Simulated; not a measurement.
## CsI (Pm-3m): from the cell to its phonons

Aim: the vibrations of CsI (Pm-3m), their spectra, and whether the structure is stable.

Calculated with an electronic-structure code; DFT PBEsol, scalar-relativistic, plane waves, PAW.

## 1. Starting point

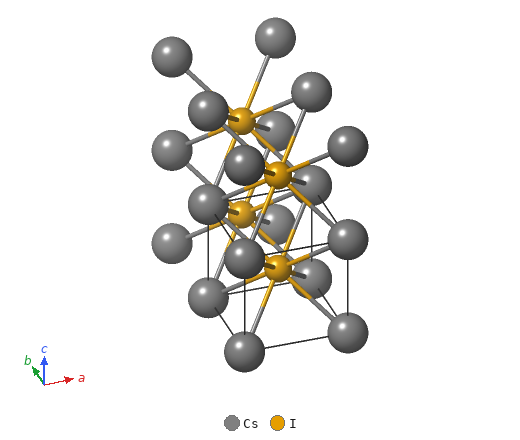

Start, viewed from a free direction; caesium grey, iodine orange. 1×2×2 cells are drawn. Some periodic images of atoms are drawn too.

## 2. Relaxation

Harmonic phonons are second derivatives at a point where the forces vanish, and they are wanted at zero stress, so atoms and cell are relaxed first.

Input file input.yaml:

```yaml
crystal:
  lattice:
    - [4.5667, 0.0, 0.0]
    - [0.0, 4.5667, 0.0]
    - [0.0, 0.0, 4.5667]
  atoms:
    - { symbol: Cs, position: [0.0, 0.0, 0.0] }
    - { symbol: I, position: [0.5, 0.5, 0.5] }
kpoints:
  mp_grid: { grid: [6, 6, 6] }
hamiltonian:
  xc: pbesol
scf:
  occupations: { method: gaussian, width: 0.02 }
output:
  forces: true
  stress: true
  eigenvalues: true
  write_density: true
  write_potential: true
  elf: true
  volumetric_format: npy
relax:
  adjacent_minimum: "off"
  f_tol: 0.005
  max_steps: 80
  cell: { stress_tol: 0.05 }
```

Launch:

```console
$ dft run input.yaml --threads 4 --pin off --max-ram 7168MiB --backend cpu --events-out ev --progress --plain --runs-dir out
```

Numbers of over 12 decimals in the logs are rounded to 6 here.

What it wrote:

```text
Engine: dft, aarch64-unknown-linux-gnu
Pseudopotentials: kind: paw
Pseudopotential: Cs, paw, valence charge 9, recommended cutoff 420 eV (normal), Cs.paw
Pseudopotential: I, paw, valence charge 17, recommended cutoff 420 eV (normal), I.paw
Functional definition: PBEsol
  exchange = pbesol_x
  correlation = pbesol_c
Crystal: 2 atoms, lattice volume = 95.237 Å³
Basis set: ecut = 420 eV, 1863 PW (Γ), exchange–correlation on 64×64×64 points (8 copies of the dense FFT grid, shifted against one another)
Bands: 17, of which v1, the nominal top of the filled ones, is band 13 counted from 1 (12 counted from 0)
Symmetry: 48 space group operations
Space group: Pm-3m (ITA 221), of the structure as read, at distance tolerance 4.6e-5 Å
k-points: 20 of 216
Non-local potential: Cs, projectors of the file, l = 0: 3, l = 1: 2, l = 2: 2, l = 3: 2
Non-local potential: I, projectors of the file, l = 0: 2, l = 1: 2, l = 2: 2, l = 3: 2
PAW form: soft (Blöchl's): semilocal exchange-correlation on the pseudo side does not see the compensation charge
PAW frozen core: Cs, regenerated for the run's functional, and the local potential with it (the file was generated under x = pbe(κ = 0.804, μ = 0.219515), c = pbe(β = 0.066725))
PAW frozen core: I, regenerated for the run's functional, and the local potential with it (the file was generated under x = pbe(κ = 0.804, μ = 0.219515), c = pbe(β = 0.066725))
PAW one-centre angular grid: Cs, 194 points (default); XC on 64 Gauss nodes
PAW one-centre angular grid: I, 590 points (default); XC on 64 Gauss nodes
Initial density: superposition of atomic densities (neutral atoms: chi_scale 0, normalization atom), corrected by the library's trained network
Initial wavefunctions: pseudopotential atomic-orbital guess
Functional: x = pbesol(κ = 0.804, μ = 0.123457), c = pbesol(β = 0.046)
SCF iter   1: F=—  HF=-13021.166754 eV  |F-HF|=—  |Δ(HF+E_count)|=         —  Δρ=1.64e-3  dr2=3.29e-3  ethr=1.77e-3  ⟨swp⟩=9.2  Hψ=2050  notcnv=0
preconditioner: auto → Resta (q_TF=auto, 2.197 Å⁻¹)  ε∞=2.8  [insulator: Δε(μ)=3.706 eV  Ē_g=10.760 eV  σ=0.020 eV  W_gap=1.00  n_scr=18 (ndim 8)  ℏωp=14.2 eV  f_vac=0.025  D(μ)=0.00/eV (n_scr^D=0)  ε∞_Penn≈2.8]
SCF iter   2: F=—  HF=-13021.166892 eV  |F-HF|=—  |Δ(HF+E_count)|=   1.38e-4  Δρ=8.46e-4  dr2=7.19e-4  ethr=1.27e-5  ⟨swp⟩=3.1  Hψ=803  notcnv=0
SCF iter   3: F=—  HF=-13021.167334 eV  |F-HF|=—  |Δ(HF+E_count)|=   4.42e-4  Δρ=2.42e-4  dr2=6.77e-5  ethr=2.76e-6  ⟨swp⟩=2.0  Hψ=479  notcnv=0
SCF iter   4: F=—  HF=-13021.167410 eV  |F-HF|=—  |Δ(HF+E_count)|=   7.61e-5  Δρ=3.35e-5  dr2=9.64e-7  ethr=2.60e-7  ⟨swp⟩=2.0  Hψ=487  notcnv=0
iter 5 did not close the SCF: its close was put off for the readings that it lacked (scf_convergence_deferred on its scf_iter line)
SCF iter   5: F=-13021.167412 eV  HF=-13021.167412 eV  |F-HF|=6.90e-8  |Δ(HF+E_count)|=   1.61e-6  Δρ=4.93e-6  dr2=2.41e-8  ethr=3.71e-9  ⟨swp⟩=2.5  Hψ=545  notcnv=0
SCF iter   6: F=-13021.167412 eV  HF=-13021.167412 eV  |F-HF|=1.54e-9  |Δ(HF+E_count)|=   7.55e-8  Δρ=7.56e-7  dr2=6.59e-10  ethr=9.25e-11  ⟨swp⟩=7.7  Hψ=2406  notcnv=0
SCF 1 converged in 6 iterations: F = -13021.167412 eV  dr2 = 6.59e-10
  greatest PAW one-centre occupation: 0.999 electrons in one spin orbital (limit 2), on the I atom at site 1 (counted from 0), in its partial waves of l = 2
relax step   1: F+E_penalty+E_count = -13021.16741201 eV  Δ(F+E_penalty+E_count) = +0.000e0 eV  max|allowed force component| = 2.406e-29 eV/Å  Δτ_max = 0.0000 Å  P = -0.455 GPa  Ω = 95.237 Å³  (6 SCF iters, dr2 threshold 1.00e-7 eV, accepted)
Crystal: 2 atoms, lattice volume = 94.020 Å³
Basis set: ecut = 420 eV, 1839 PW (Γ), exchange–correlation on 64×64×64 points (8 copies of the dense FFT grid, shifted against one another)
Initial density: handed on by an earlier stage of this run
Initial wavefunctions: those handed on with the density
iter 1 solved again at ethr=1.05e-6 eV; its pass at ethr=3.10e-3 eV (dr2=2.72e-4 eV) is discarded
SCF iter   1: F=—  HF=-13021.170562 eV  |F-HF|=—  |Δ(HF+E_count)|=         —  Δρ=3.58e-4  dr2=3.61e-4  ethr=1.05e-6  ⟨swp⟩=2.8  Hψ=2379  notcnv=0
preconditioner: auto → Resta (q_TF=auto, 2.202 Å⁻¹)  ε∞=2.8  [insulator: Δε(μ)=3.738 eV  Ē_g=10.775 eV  σ=0.020 eV  W_gap=1.00  n_scr=18 (ndim 8)  ℏωp=14.3 eV  f_vac=0.014  D(μ)=0.00/eV (n_scr^D=0)  ε∞_Penn≈2.8]
SCF iter   2: F=—  HF=-13021.170438 eV  |F-HF|=—  |Δ(HF+E_count)|=   1.24e-4  Δρ=1.40e-4  dr2=5.65e-5  ethr=1.05e-6  ⟨swp⟩=2.0  Hψ=418  notcnv=0
SCF iter   3: F=—  HF=-13021.170420 eV  |F-HF|=—  |Δ(HF+E_count)|=   1.79e-5  Δρ=4.38e-5  dr2=2.97e-6  ethr=2.17e-7  ⟨swp⟩=2.6  Hψ=500  notcnv=0
SCF iter   4: F=—  HF=-13021.170420 eV  |F-HF|=—  |Δ(HF+E_count)|=   3.16e-7  Δρ=1.67e-5  dr2=3.82e-7  ethr=1.14e-8  ⟨swp⟩=2.6  Hψ=561  notcnv=0
SCF iter   5: F=-13021.170420 eV  HF=-13021.170420 eV  |F-HF|=7.26e-9  |Δ(HF+E_count)|=   5.72e-9  Δρ=2.33e-6  dr2=4.60e-9  ethr=7.69e-10  ⟨swp⟩=10.5  Hψ=2607  notcnv=0
SCF 2 converged in 5 iterations: F = -13021.170420 eV  dr2 = 4.60e-9
relax step   2: F+E_penalty+E_count = -13021.17041956 eV  Δ(F+E_penalty+E_count) = -3.008e-3 eV  max|allowed force component| = 5.769e-30 eV/Å  Δτ_max = 0.0000 Å  P = -0.317 GPa  Ω = 94.020 Å³  energy of the carried Pulay correction = +6.757e-5 eV  (5 SCF iters, dr2 threshold 2.00e-7 eV, accepted)
Crystal: 2 atoms, lattice volume = 91.327 Å³
Basis set: ecut = 420 eV, 1791 PW (Γ), exchange–correlation on 64×64×64 points (8 copies of the dense FFT grid, shifted against one another)
iter 1 solved again at ethr=6.49e-6 eV; its pass at ethr=3.10e-3 eV (dr2=1.69e-3 eV) is discarded
SCF iter   1: F=—  HF=-13021.173754 eV  |F-HF|=—  |Δ(HF+E_count)|=         —  Δρ=7.97e-4  dr2=1.72e-3  ethr=6.49e-6  ⟨swp⟩=2.2  Hψ=2583  notcnv=0
preconditioner: auto → Resta (q_TF=auto, 2.213 Å⁻¹)  ε∞=2.8  [insulator: Δε(μ)=3.814 eV  Ē_g=10.812 eV  σ=0.020 eV  W_gap=1.00  n_scr=18 (ndim 8)  ℏωp=14.5 eV  f_vac=0.005  D(μ)=0.00/eV (n_scr^D=0)  ε∞_Penn≈2.8]
SCF iter   2: F=—  HF=-13021.173166 eV  |F-HF|=—  |Δ(HF+E_count)|=   5.88e-4  Δρ=3.18e-4  dr2=2.80e-4  ethr=6.49e-6  ⟨swp⟩=2.0  Hψ=473  notcnv=0
SCF iter   3: F=—  HF=-13021.173056 eV  |F-HF|=—  |Δ(HF+E_count)|=   1.10e-4  Δρ=9.52e-5  dr2=1.29e-5  ethr=1.08e-6  ⟨swp⟩=2.1  Hψ=425  notcnv=0
SCF iter   4: F=—  HF=-13021.173060 eV  |F-HF|=—  |Δ(HF+E_count)|=   4.16e-6  Δρ=3.10e-5  dr2=1.21e-6  ethr=4.96e-8  ⟨swp⟩=2.4  Hψ=472  notcnv=0
SCF iter   5: F=-13021.173060 eV  HF=-13021.173060 eV  |F-HF|=2.33e-8  |Δ(HF+E_count)|=   9.58e-8  Δρ=3.92e-6  dr2=1.17e-8  ethr=7.69e-10  ⟨swp⟩=10.8  Hψ=2650  notcnv=0
SCF 3 converged in 5 iterations: F = -13021.173060 eV  dr2 = 1.17e-8
relax step   3: F+E_penalty+E_count = -13021.17306035 eV  Δ(F+E_penalty+E_count) = -2.641e-3 eV  max|allowed force component| = 3.123e-30 eV/Å  Δτ_max = 0.0000 Å  P = +0.032 GPa  Ω = 91.327 Å³  energy of the carried Pulay correction = +2.201e-4 eV  (5 SCF iters, dr2 threshold 2.00e-7 eV, accepted)
Initial wavefunctions: pseudopotential atomic-orbital guess (no wavefunctions were taken with the density)
iter 1 solved again at ethr=1.69e-6 eV; its pass at ethr=3.10e-3 eV (dr2=4.38e-4 eV) is discarded
SCF iter   1: F=—  HF=-13021.172823 eV  |F-HF|=—  |Δ(HF+E_count)|=         —  Δρ=2.21e-5  dr2=9.21e-8  ethr=1.69e-6  ⟨swp⟩=2.6  Hψ=2787  notcnv=0
eigensolver tolerance schedule: the retry pair's looser diagonalisation over-reported the residual by 4760.77 of it (diagonalisation noise at an unbounded share of the residual, at the tolerance the schedule requests for it); recorded, not acted on — ethr = c·dr2/N_el stays at c = 1.0e-1
preconditioner: auto → Resta (q_TF=auto, 2.213 Å⁻¹)  ε∞=2.8  [insulator: Δε(μ)=3.854 eV  Ē_g=10.825 eV  σ=0.020 eV  W_gap=1.00  n_scr=18 (ndim 8)  ℏωp=14.5 eV  f_vac=0.006  D(μ)=0.00/eV (n_scr^D=0)  ε∞_Penn≈2.8]
SCF iter   2: F=—  HF=-13021.172829 eV  |F-HF|=—  |Δ(HF+E_count)|=   6.20e-6  Δρ=1.09e-5  dr2=2.62e-8  ethr=3.54e-10  ⟨swp⟩=3.0  Hψ=760  notcnv=0
SCF iter   3: F=—  HF=-13021.172829 eV  |F-HF|=—  |Δ(HF+E_count)|=   2.43e-8  Δρ=2.16e-6  dr2=2.20e-9  ethr=1.01e-10  ⟨swp⟩=2.5  Hψ=585  notcnv=0
SCF iter   4: F=—  HF=-13021.172829 eV  |F-HF|=—  |Δ(HF+E_count)|=   1.72e-9  Δρ=6.98e-7  dr2=4.65e-10  ethr=8.46e-12  ⟨swp⟩=1.9  Hψ=384  notcnv=0
SCF iter   5: F=-13021.172829 eV  HF=-13021.172829 eV  |F-HF|=1.27e-11  |Δ(HF+E_count)|=  2.24e-10  Δρ=1.05e-7  dr2=1.08e-11  ethr=1.00e-12  ⟨swp⟩=5.8  Hψ=1963  notcnv=0
SCF 4 converged in 5 iterations: F = -13021.172829 eV  dr2 = 1.08e-11
relax step   4: F+E_penalty+E_count = -13021.17282877 eV  Δ(F+E_penalty+E_count) = +2.316e-4 eV  max|allowed force component| = 2.695e-30 eV/Å  Δτ_max = 0.0000 Å  P = +0.032 GPa  Ω = 91.327 Å³  stress off target by 3.24e-2 GPa  SCF on the basis re-selected at this cell (its energy is not comparable with the rows above)  (5 SCF iters)
basis re-selected at this cell: Δ(F+E_penalty+E_count) = +2.316e-4 eV, ΔP = +0.001 GPa vs the last step (what re-selecting the basis moved, of the pressure what is left beyond the Pulay correction that the steps carried, after the strain that the cell walked since its last selection, with what the two solves' SCF thresholds leave and, on support functions, any second-order correction that the steps lacked; it is no m [...]
SCF converged after 5 iterations
Free energy (F): -13021.172829 eV
Harris-Foulkes:  -13021.172829 eV  (|F-HF|=1.27e-11)
Internal energy: -13021.172829 eV  (E = F + TS)
E sigma→0 (E₀):  -13021.172829 eV
Fermi energy:    6.179208 eV
--- Per-component energies (eV) ---
  E_band       = -427.244019
  E_kinetic    = 332.301779
  E_local      = -2402.865553  (includes V_loc(G=0)·N_el)
  E_nonlocal   = -57.070411
  E_hartree    = 1197.955956
  E_xc         = -300.509466
  E_vxc        = -255.465058  (∫ρ·V_xc dr)
  E_paw        = -9720.814142  (= ΣΔE_a)
  E_vpaw       = -440.056711  (= ΣTr[D̂ρ^β])
  E_aug_tail   = 0.000011  (compensation charges beyond the density's cutoff)
  E_ewald      = -2070.727306
  E_core_change = 0.556302  (= ΣΔE_core)
  E_smearing   = -0.000000  (= −TS)
  E_closure    = 0.000000  (closes the sum)
  Σ components = -13021.172829   (vs F -13021.172829, Δ=0.00e0)
--- Forces (eV/Å), atoms counted from 1 ---
  atom   1  Cs     0.00000000    -0.00000000     0.00000000
  atom   2  I      0.00000000    -0.00000000    -0.00000000
  max |Σ_I F_I| component: 5.13e-30 eV/Å
--- Stress (GPa, compression-positive) ---
        0.032436      -0.000000      -0.000000
        0.000000       0.032436       0.000000
       -0.000000       0.000000       0.032436
  P = ⅓ Tr σ = 0.0324 GPa (0.324 kbar)
--- Band table (eV; the first three rows and the last of 20) ---
  k-point 0: bands = [... 9 lower, -2.7175, 4.1736, 4.1736, 4.1736, 8.1061, 8.2805, 8.2805, 12.1102]
  k-point 1: bands = [... 9 lower, -2.6982, 3.6500, 4.1285, 4.1285, 8.4522, 8.6797, 8.9774, 12.0002]
  k-point 2: bands = [... 9 lower, -2.6590, 2.8754, 4.0350, 4.0350, 8.9305, 9.8980, 10.3814, 11.6318]
  k-point 19: bands = [... 9 lower, -3.0067, 2.8188, 2.8188, 2.8188, 11.4602, 11.4602, 11.4602, 12.2779]
--- Relaxed structure (3 steps of the walk, 3 accepted, 1 SCFs on fresh bases) ---
  F+E_penalty+E_count = -13021.17282877 eV   max|allowed force component| = 2.695e-30 eV/Å   (the final SCF, on the basis selected at the relaxed cell)
  cell:  # Å, volume = 91.3271 Å³
    - [4.503324, 0, 0]
    - [0, 4.503324, 0.0]
    - [0, 0.0, 4.503324]
  atoms:
    - { symbol: Cs, position: [0, 0, 0] }
    - { symbol: I, position: [0.5, 0.5, 0.5] }
```

The job ended after 2.3 s (4 threads of Arm Neoverse V2, shared host; peak memory 0.4 GiB; 7.9 s of CPU time).

Step by step:

```tsv
step	energy less that of the first step (eV)	largest force component (eV/Å)	pressure (GPa)	volume (Å³)
1	0.0000	0.0000	-0.45	95.24
2	-0.0030	0.0000	-0.32	94.02
3	-0.0056	0.0000	0.03	91.33
4*	-0.0054	0.0000	0.03	91.33
```

Relaxation steps marked * repeat the geometry before them on a plane-wave basis chosen anew for their cell, so energy and pressure can jump there.

The run keeps the 48 symmetry operations that it works with, so distortions that break them were not tested.

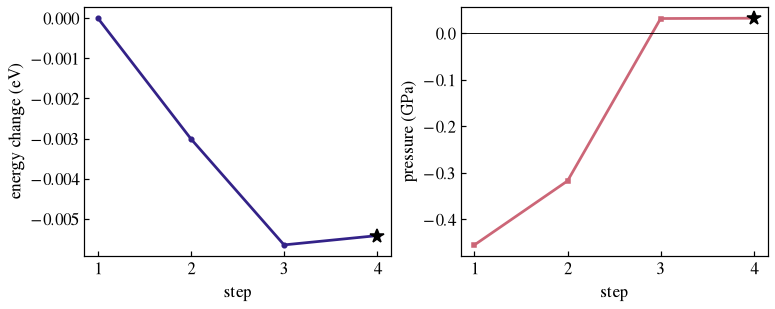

Energy and pressure along the relaxation. Stars mark steps on a basis chosen anew.

```tsv
conventional cell, symmetrised	before	after	change
a (Å)	4.567	4.503	-1.4 %
b (Å)	4.567	4.503	-1.4 %
c (Å)	4.567	4.503	-1.4 %
volume (Å³/atom)	47.62	45.66	-4.1 %
```

The relaxed structure:

```cif
data_structure
_symmetry_space_group_name_H-M 'P 1'
_symmetry_Int_Tables_number 1
_cell_length_a 4.5033
_cell_length_b 4.5033
_cell_length_c 4.5033
_cell_angle_alpha 90.000
_cell_angle_beta 90.000
_cell_angle_gamma 90.000
_cell_volume 91.33
loop_
_atom_site_label
_atom_site_type_symbol
_atom_site_fract_x
_atom_site_fract_y
_atom_site_fract_z
_atom_site_occupancy
Cs1 Cs 0.00000 0.00000 0.00000 1
I2 I 0.50000 0.50000 0.50000 1
```

This step gave:

```
pressure           : 0.03244 GPa
gap on the k-mesh  : 3.854 eV
volume per atom    : 45.66 Å³
direct gap on mesh : 3.932 eV
```

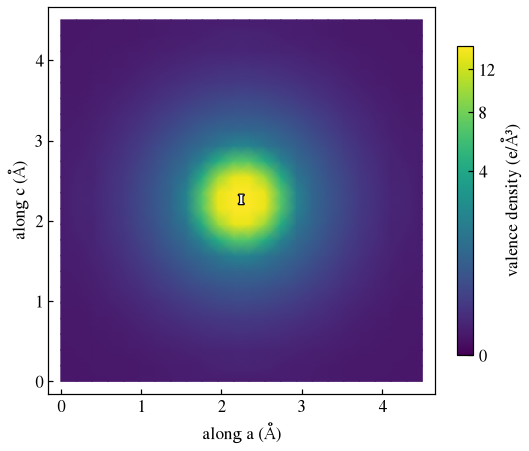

Valence density in the ac plane at fractional y = 0.500, with atoms of I within 0.2 Å of it. It is the smooth field of the valence electrons, not physical close to the nuclei. The colour scale is stretched toward low values.

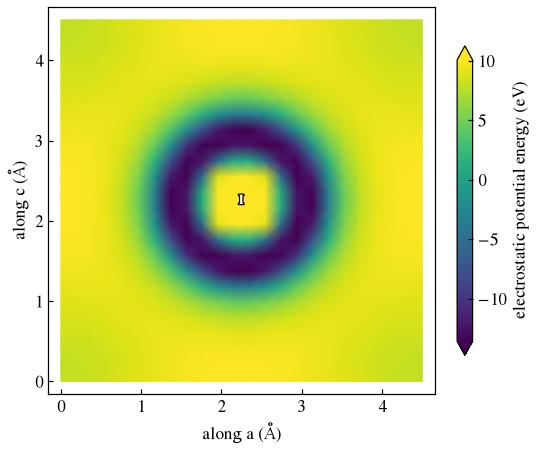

Electrostatic potential energy in the ac plane at fractional y = 0.500, with atoms of I within 0.2 Å of it. With pseudopotentials it is smooth inside the atoms' cores, unlike the true potential.

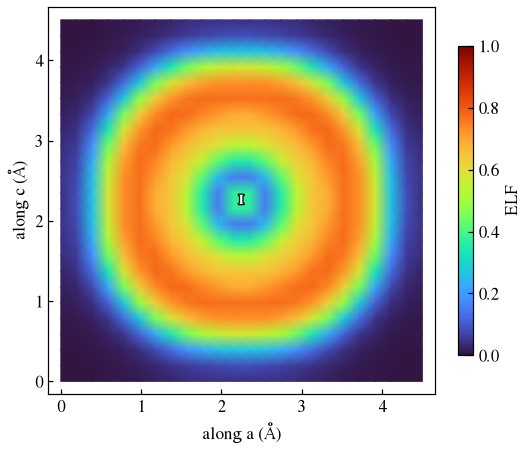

ELF in the ac plane at fractional y = 0.500, with atoms of I within 0.2 Å of it. It is the smooth field of the valence electrons, not physical close to the nuclei.

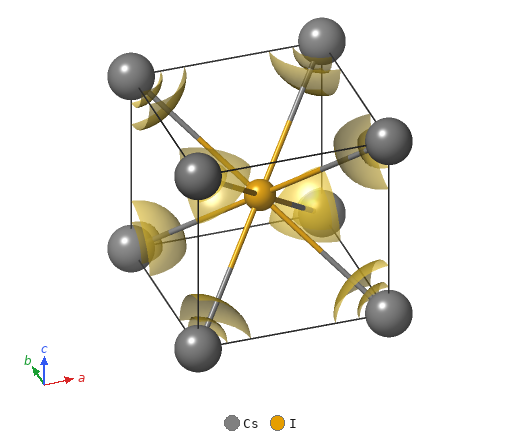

Surface of ELF = 0.82.

In this step the volume went from 47.62 to 45.66 Å³/atom.

## 3. Relaxing to small forces for the phonons

Phonons need a cell at rest on their own settings, so the relaxation is repeated with tight tolerances on forces and stress, using the mesh and the filling of the phonon run that follows.

input.yaml, the sections that differ from step 2:

```yaml
crystal:
  lattice:
    - [4.5033241225, 0.0, 0.0]
    - [0.0, 4.5033241225, 0.0]
    - [0.0, 0.0, 4.5033241225]
  atoms:
    - { symbol: Cs, position: [0.0, 0.0, 0.0] }
    - { symbol: I, position: [0.5, 0.5, 0.5] }
scf:
  occupations: { method: fixed }
relax:
  adjacent_minimum: "off"
  f_tol: 0.001
  max_steps: 60
  cell: { stress_tol: 0.01 }
# kpoints, hamiltonian, output: as in step 2
```

What it wrote:

```text
[...]
Crystal: 2 atoms, lattice volume = 91.327 Å³
Basis set: ecut = 420 eV, 1791 PW (Γ), exchange–correlation on 64×64×64 points (8 copies of the dense FFT grid, shifted against one another)
Bands: 17, of which v1, the nominal top of the filled ones, is band 13 counted from 1 (12 counted from 0)
Symmetry: 48 space group operations
[...]
k-points: 20 of 216
[...]
k-point 19: bands = [... 9 lower, -3.0317, 2.8016, 2.8016, 2.8016, 11.4279, 11.4279, 11.4279, 12.2418]
--- Relaxed structure (3 steps of the walk, 3 accepted, 1 SCFs on fresh bases) ---
[...]
cell:  # Å, volume = 91.5569 Å³
    - [4.507099, 0, 0]
    - [0, 4.507099, 0.0]
    - [0, 0.0, 4.507099]
  atoms:
    - { symbol: Cs, position: [0, 0, 0] }
    - { symbol: I, position: [0.5, 0.5, 0.5] }
[key lines of the parts left out:]
SCF converged after 7 iterations
Free energy (F): -13021.172855 eV
Fermi energy:    4.228311 eV
P = ⅓ Tr σ = 0.0000 GPa (0.000 kbar)
```

Wall time 2.2 s (4 threads); peak memory 0.39 GiB.

Little changed from the start: no atom moved by 0.005 Å and no cell edge by 0.1 %.

Numbers from this step:

```
pressure           : 1.70e-5 GPa
gap on the k-mesh  : 3.845 eV
volume per atom    : 45.78 Å³
direct gap on mesh : 3.924 eV
```

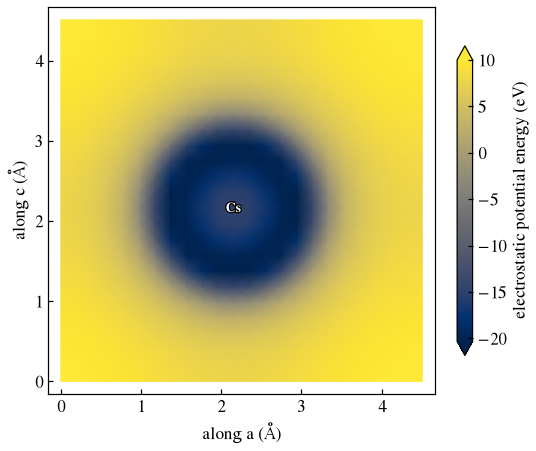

Electrostatic potential energy in the ac plane at fractional y = 0.000, with atoms of Cs within 0.2 Å of it. With pseudopotentials it is smooth inside the atoms' cores, unlike the true potential. The map starts off the cell's origin, so that atoms lie inside it.

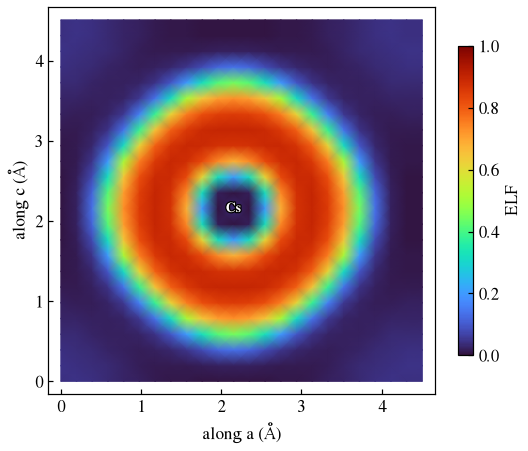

ELF in the ac plane at fractional y = 0.000, with atoms of Cs within 0.2 Å of it. It is the smooth field of the valence electrons, not physical close to the nuclei. The map starts off the cell's origin, so that atoms lie inside it.

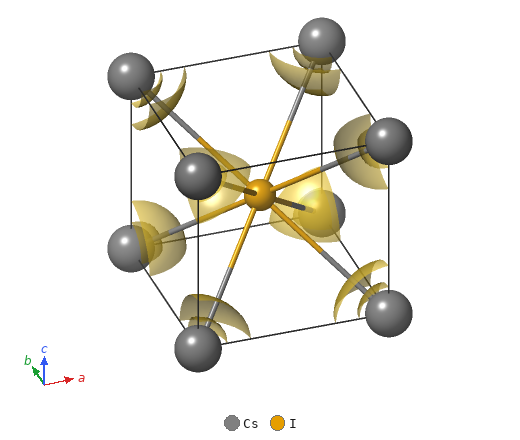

Surface of ELF = 0.82.

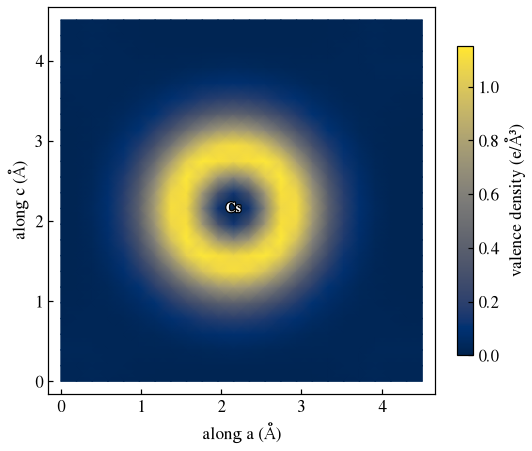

Valence density in the ac plane at fractional y = 0.000, with atoms of Cs within 0.2 Å of it. It is the smooth field of the valence electrons, not physical close to the nuclei. The map starts off the cell's origin, so that atoms lie inside it.

The forces vanish by symmetry and the pressure is 0.000 GPa, within the tolerances set. The cell now holds 45.78 Å³/atom.

[end of part 1 of 2]

[Logs are printed without paths, hosts, clocks, repeated set-up lines and the standing remarks that a program may print on its own settings, such as how far it seeks lower states.]

[Hosts, paths, dates, database ids (printed as entryN), source tags and the programs' standing remarks are cut or masked in the printed files.]
